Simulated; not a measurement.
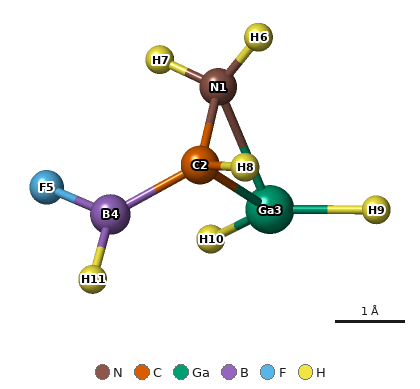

*The starting structure (ball-and-stick view, seen at a tilt; atoms are numbered from 1 in the order of the input). Sticks mark near contacts.*

## CH$_{6}$BFGaN: molecular dynamics (part 1 of 2)

The run: molecular dynamics of CH$_{6}$BFGaN. Method and program: RKS r2SCAN-d3bj/6-31G*.

The geometry comes from this level: PBE0-D4/def2-TZVP. Figures and captions count atoms from 1; the log counts them from 0 in places.

### Log
```
Warning: the engine holds no damping parameters fitted to this dispersion correction and functional, so the run takes those fitted to r2scan beside the three-body term, which d3bj leaves out (hamiltonian.dispersion, under Limitations)
Functional definition: r2SCAN
  name "r2SCAN"
  cite "Furness, Kaplan, Ning, Perdew & Sun, J. Phys. Chem. Lett. 11, 8208 (2020) doi:10.1021/acs.jpclett.0c02405"
  cite "Furness, Kaplan, Ning, Perdew & Sun, J. Phys. Chem. Lett. 11, 9248 (2020) doi:10.1021/acs.jpclett.0c03077"
  parent r2scan
  parameter k0 = 0.174
  parameter k1 = 0.065
  parameter a1 = 4.9479
  exchange = r2scan_x(k0 = k0, k1 = k1, a1 = a1)
  correlation = r2scan_c
1276 factors; their error is unknown
mean field evaluation 1: about -58378.8135 eV, gradient 6.0e1 eV
mean field evaluation 2: about -58362.2056 eV, gradient 1.0e2 eV
mean field evaluation 4: about -58385.8533 eV, gradient 5.1e0 eV
mean field evaluation 8: about -58385.9025 eV, gradient 3.1e-1 eV
mean field evaluation 16: about -58385.8411 eV, gradient 3.0e-3 eV
mean field -58385.84113146 eV, -2145.6400862368 hartree, gradient 4.3e-6 eV, S^2 0.000000; 0 other end points of the search recorded, 0 dependent functions left out
the calculation of the forces begins
reference -58385.84114688 eV, -2145.6400868034 hartree; 32, 32 occupied and 75, 75 virtual orbitals, 1276 factors
md step     0: t =     0.00 fs  T =  1363.6 K  F+E_penalty+E_count = -58385.90153471 eV  E_kin = 1.938900 eV  (31 SCF iters)
these checks for a lower state are left out or cut short: starts, cluster_reference, orbital_swaps, neighbouring_geometries, increment
1276 factors; their error is unknown
mean field -58385.69852952 eV, -2145.6348457121 hartree, gradient 2.0e-5 eV, S^2 0.000000; 0 other end points of the search recorded, 0 dependent functions left out
[... from here on the field's lines of each further geometry are left out, up to the last ...]
md step     1: t =     1.00 fs  T =  1245.6 K  F+E_penalty+E_count = -58385.75895810 eV  E_kin = 1.771097 eV  (29 SCF iters, 3 dispersion substeps)
md step     2: t =     2.00 fs  T =  1126.8 K  F+E_penalty+E_count = -58385.46863591 eV  E_kin = 1.602111 eV  (29 SCF iters, 3 dispersion substeps)
md step     3: t =     3.00 fs  T =   933.6 K  F+E_penalty+E_count = -58385.17704435 eV  E_kin = 1.327502 eV  (29 SCF iters, 3 dispersion substeps)
md step     4: t =     4.00 fs  T =   761.7 K  F+E_penalty+E_count = -58384.90719461 eV  E_kin = 1.082977 eV  (30 SCF iters, 3 dispersion substeps)
md step     5: t =     5.00 fs  T =   639.2 K  F+E_penalty+E_count = -58384.68848921 eV  E_kin = 0.908856 eV  (30 SCF iters, 3 dispersion substeps)
md step     6: t =     6.00 fs  T =   641.3 K  F+E_penalty+E_count = -58384.61189307 eV  E_kin = 0.911853 eV  (30 SCF iters, 3 dispersion substeps)
md step     7: t =     7.00 fs  T =   691.3 K  F+E_penalty+E_count = -58384.68121305 eV  E_kin = 0.982918 eV  (31 SCF iters, 3 dispersion substeps)
md step     8: t =     8.00 fs  T =   765.2 K  F+E_penalty+E_count = -58384.81926722 eV  E_kin = 1.087965 eV  (31 SCF iters, 3 dispersion substeps)
md step     9: t =     9.00 fs  T =   764.9 K  F+E_penalty+E_count = -58384.94253712 eV  E_kin = 1.087524 eV  (31 SCF iters, 3 dispersion substeps)
md step    10: t =    10.00 fs  T =   878.4 K  F+E_penalty+E_count = -58385.00730656 eV  E_kin = 1.249026 eV  (31 SCF iters, 3 dispersion substeps)
md step    11: t =    11.00 fs  T =   887.8 K  F+E_penalty+E_count = -58385.03640998 eV  E_kin = 1.262365 eV  (31 SCF iters, 3 dispersion substeps)
md step    12: t =    12.00 fs  T =   900.9 K  F+E_penalty+E_count = -58385.08185699 eV  E_kin = 1.280959 eV  (31 SCF iters, 3 dispersion substeps)
md step    13: t =    13.00 fs  T =   869.0 K  F+E_penalty+E_count = -58385.01287327 eV  E_kin = 1.235541 eV  (30 SCF iters, 3 dispersion substeps)
md step    14: t =    14.00 fs  T =   745.3 K  F+E_penalty+E_count = -58384.83284899 eV  E_kin = 1.059668 eV  (30 SCF iters, 3 dispersion substeps)
md step    15: t =    15.00 fs  T =   610.4 K  F+E_penalty+E_count = -58384.67312021 eV  E_kin = 0.867947 eV  (30 SCF iters, 3 dispersion substeps)
md step    16: t =    16.00 fs  T =   594.4 K  F+E_penalty+E_count = -58384.62241702 eV  E_kin = 0.845101 eV  (30 SCF iters, 3 dispersion substeps)
md step    17: t =    17.00 fs  T =   624.3 K  F+E_penalty+E_count = -58384.70559114 eV  E_kin = 0.887610 eV  (30 SCF iters, 3 dispersion substeps)
md step    18: t =    18.00 fs  T =   736.2 K  F+E_penalty+E_count = -58384.86849280 eV  E_kin = 1.046796 eV  (30 SCF iters, 3 dispersion substeps)
md step    19: t =    19.00 fs  T =   732.2 K  F+E_penalty+E_count = -58384.96470286 eV  E_kin = 1.041146 eV  (30 SCF iters, 3 dispersion substeps)
the calculation of the forces begins
reference -58384.88792327 eV, -2145.6050564817 hartree; 32, 32 occupied and 75, 75 virtual orbitals, 1276 factors
1276 factors; their error is unknown
mean field -58384.88790747 eV, -2145.6050559012 hartree, gradient 3.7e-5 eV, S^2 0.000000; 1 other end points of the search recorded, 0 dependent functions left out
the calculation of the forces begins
reference -58384.88792327 eV, -2145.6050564817 hartree; 32, 32 occupied and 75, 75 virtual orbitals, 1276 factors
md step    20: t =    20.00 fs  T =   714.1 K  F+E_penalty+E_count = -58384.94772962 eV  E_kin = 1.015359 eV  (31 SCF iters, 3 dispersion substeps)
```

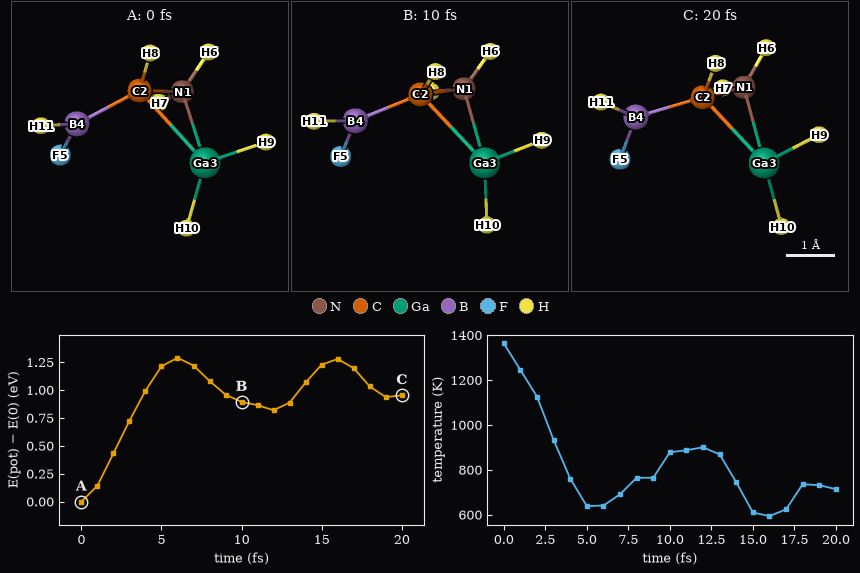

*Frames of the molecular dynamics (ball-and-stick, seen at a tilt) above the curves, on which the letters mark them.*

The trajectory kept here has 21 frames over 20 fs. The temperature starts at 1364 K, ranges from 594 to 1364 K and averages 754 K over the second half. The potential energy ends 0.954 eV above its first value. After an unweighted best fit of the last frame on the first, the root-mean-square displacement is 0.31 Å, and H10 has moved furthest (0.64 Å).

```
Total energy: -58384.94774542 eV, -2145.6072549052 hartree
Atom 0 at    -0.641393     1.039856     0.517203 Å, force    -1.197696    -0.567023    -3.065501 eV/Å
Atom 1 at     0.032316    -0.288965     0.591806 Å, force    -2.243058     0.281076     0.334627 eV/Å
Atom 2 at     1.255169     0.736224    -0.438644 Å, force     1.388814     2.291275    -1.590786 eV/Å
Atom 3 at    -0.524441    -1.494810    -0.043946 Å, force    -0.322143    -0.518994    -1.967832 eV/Å
Atom 4 at    -1.182419    -1.329211    -1.262982 Å, force     0.333073    -0.639714     1.614660 eV/Å
Atom 5 at    -0.721988     1.459698     1.371265 Å, force     0.215559     1.393801     3.037033 eV/Å
Atom 6 at    -1.615055     1.094877     0.120377 Å, force     1.491543    -0.603931    -0.111914 eV/Å
Atom 7 at     0.474483    -0.368484     1.533028 Å, force     0.731701    -0.417543     1.696442 eV/Å
Atom 8 at     2.300631     1.340954     0.598044 Å, force    -0.009431    -0.059044    -0.174615 eV/Å
Atom 9 at     1.169582     1.451860    -1.926371 Å, force    -0.063131    -0.934122     0.836384 eV/Å
Atom 10 at    -0.221644    -2.558527     0.438965 Å, force    -0.325231    -0.225781    -0.608499 eV/Å
Dipole moment:    -0.385149     0.107167     0.509919 e Å
```

### Trajectory as extended XYZ (Å, eV, eV/Å), 19 of the 21 frames kept, from step=0 to step=20
```
11
Properties=species:S:1:pos:R:3:forces:R:3 step=0 time_fs=0.0 energy=-58385.90153 temperature=1363.6
N    -0.6936    0.9667    0.3220    0.0769   0.1045  -0.0607
C    -0.1443   -0.3723    0.6419    0.1441  -0.0888   0.1321
Ga    1.2469    0.7440   -0.3846    0.1237  -0.0573  -0.0576
B    -0.4259   -1.5284   -0.2582    0.0489  -0.1566  -0.0558
F    -1.1772   -1.3311   -1.3632   -0.1271   0.0560  -0.1925
H    -0.9250    1.5251    1.1301   -0.0678   0.1795   0.2153
H    -1.4767    0.9218   -0.3175   -0.2048  -0.0244  -0.1854
H     0.1640   -0.4879    1.6733    0.0474   0.0494   0.1630
H     2.2064    1.5285    0.5598   -0.0341   0.0073  -0.0117
H     1.2090    0.6588   -1.9356   -0.0244   0.0131   0.0393
H     0.0164   -2.6252   -0.0679    0.0172  -0.0827   0.0140
11
Properties=species:S:1:pos:R:3:forces:R:3 step=1 time_fs=1.0 energy=-58385.75896 temperature=1245.6
N    -0.7022    0.9806    0.3369    0.2889  -1.8729  -2.4177
C    -0.1427   -0.3753    0.6335    0.6180   0.3605   1.0337
Ga    1.2475    0.7432   -0.3890   -0.0493  -0.1068  -0.3403
B    -0.4412   -1.5237   -0.2554    0.4780  -0.2851   0.3041
F    -1.1686   -1.3381   -1.3488   -0.8513   0.3686  -1.0550
H    -0.8519    1.5054    1.1439   -0.8874   1.2304   1.4381
H    -1.4821    0.8590   -0.3393    0.4054   0.6657   0.8886
H     0.2201   -0.4896    1.6685   -0.2497   0.0880  -0.4249
H     2.2065    1.5328    0.5379    0.0378   0.0531   0.1031
H     1.2140    0.6987   -1.9540   -0.0451  -0.0116   0.1939
H    -0.0155   -2.6133   -0.1023    0.2548  -0.4898   0.2764
11
Properties=species:S:1:pos:R:3:forces:R:3 step=2 time_fs=2.0 energy=-58385.46864 temperature=1126.8
N    -0.7108    0.9933    0.3497    0.5390  -2.9653  -3.3274
C    -0.1404   -0.3767    0.6262    1.1181   0.6588   1.8241
Ga    1.2481    0.7423   -0.3932   -0.1830  -0.1268  -0.5783
B    -0.4557   -1.5210   -0.2520    0.9407  -0.3145   0.8108
F    -1.1604   -1.3454   -1.3352   -1.5975   0.6842  -1.9764
H    -0.7827    1.4989    1.1709   -1.2775   1.5356   1.6933
H    -1.4802    0.8017   -0.3477    0.5431   1.2956   1.5015
H     0.2801   -0.4890    1.6635   -0.6044   0.1208  -0.9774
H     2.2094    1.5321    0.5212    0.0904   0.0899   0.1951
H     1.2212    0.7413   -1.9695   -0.0669  -0.0466   0.3141
H    -0.0463   -2.6025   -0.1315    0.4981  -0.9317   0.5206
11
Properties=species:S:1:pos:R:3:forces:R:3 step=3 time_fs=3.0 energy=-58385.17704 temperature=933.6
N    -0.7195    1.0045    0.3601    1.0944  -2.9001  -2.3452
C    -0.1361   -0.3755    0.6209    1.5411   0.7568   2.3080
Ga    1.2487    0.7418   -0.3972   -0.2789  -0.1210  -0.8051
B    -0.4697   -1.5199   -0.2480    1.5054  -0.4292   1.4561
F    -1.1530   -1.3517   -1.3227   -2.3060   0.9670  -2.8818
H    -0.7219    1.5012    1.2149   -1.4854   0.9896   0.6396
H    -1.4691    0.7522   -0.3361    0.1777   1.7245   1.5590
H     0.3393   -0.4851    1.6545   -0.9301   0.1310  -1.3313
H     2.2161    1.5246    0.5108    0.1221   0.1191   0.2547
H     1.2236    0.7814   -1.9843   -0.0791  -0.0813   0.4405
H    -0.0702   -2.5997   -0.1532    0.6388  -1.1562   0.7055
11
Properties=species:S:1:pos:R:3:forces:R:3 step=4 time_fs=4.0 energy=-58384.90719 temperature=761.7
N    -0.7268    1.0134    0.3684    2.0023  -2.2006  -0.4415
C    -0.1301   -0.3728    0.6170    1.7874   0.7298   2.3848
Ga    1.2501    0.7414   -0.4005   -0.3393  -0.0860  -0.9982
B    -0.4835   -1.5202   -0.2433    2.1229  -0.6556   2.1586
F    -1.1471   -1.3557   -1.3113   -2.9205   1.1762  -3.7136
H    -0.6739    1.5118    1.2653   -1.7236   0.1422  -0.8972
H    -1.4551    0.7148   -0.3067   -0.5105   1.8796   1.1907
H     0.3912   -0.4807    1.6333   -1.1186   0.1175  -1.3324
H     2.2267    1.5132    0.5046    0.1322   0.1362   0.2906
H     1.2253    0.8218   -1.9959   -0.0863  -0.1198   0.5437
H    -0.0889   -2.6056   -0.1626    0.6539  -1.1196   0.8145
11
Properties=species:S:1:pos:R:3:forces:R:3 step=6 time_fs=6.0 energy=-58384.61189 temperature=641.3
N    -0.7290    1.0272    0.3808    3.2770  -1.0959   1.8183
C    -0.1110   -0.3645    0.6118    1.4580   0.6830   1.4098
Ga    1.2533    0.7393   -0.4071   -0.3808   0.0670  -1.2393
B    -0.5057   -1.5200   -0.2304    3.1620  -1.5949   3.1924
F    -1.1405   -1.3574   -1.2938   -3.5765   1.2915  -4.6904
H    -0.6350    1.5471    1.3236   -1.9419  -0.8600  -2.3794
H    -1.4546    0.6766   -0.2258   -1.5495   1.7464   0.4161
H     0.4711   -0.4623    1.5494   -0.8427  -0.0199  -0.1854
H     2.2443    1.4816    0.4996    0.1823   0.1770   0.3819
H     1.2292    0.9136   -1.9949   -0.0978  -0.2092   0.5089
H    -0.1161   -2.6478   -0.1365    0.3099  -0.1852   0.7672
11
Properties=species:S:1:pos:R:3:forces:R:3 step=7 time_fs=7.0 energy=-58384.68121 temperature=691.3
N    -0.7253    1.0307    0.3878    3.1955  -1.0420   1.7142
C    -0.0986   -0.3582    0.6103    0.7016   0.6868   0.3003
Ga    1.2544    0.7386   -0.4108   -0.3195   0.1694  -1.1808
B    -0.5131   -1.5187   -0.2195    3.3208  -1.9717   3.2001
F    -1.1401   -1.3561   -1.2879   -3.5234   1.2014  -4.6059
H    -0.6391    1.5556    1.3204   -1.8207  -0.8554  -2.1404
H    -1.4770    0.6844   -0.1838   -1.5061   1.6526   0.3378
H     0.4970   -0.4508    1.4948   -0.2372  -0.1248   1.0039
H     2.2537    1.4588    0.5053    0.1831   0.1758   0.3974
H     1.2293    0.9612   -1.9770   -0.1040  -0.2288   0.3066
H    -0.1256   -2.6719   -0.1089    0.1098   0.3367   0.6667
```

Cost: the run behind this (11 atoms in its input) needed 37 s of wall time on 4 threads of AMD EPYC 7B13. The command was `dft run in.yaml --threads 4 --pin off --events-out ev --progress --plain --max-ram 10444MiB`. The host was shared, and the program was a development build.
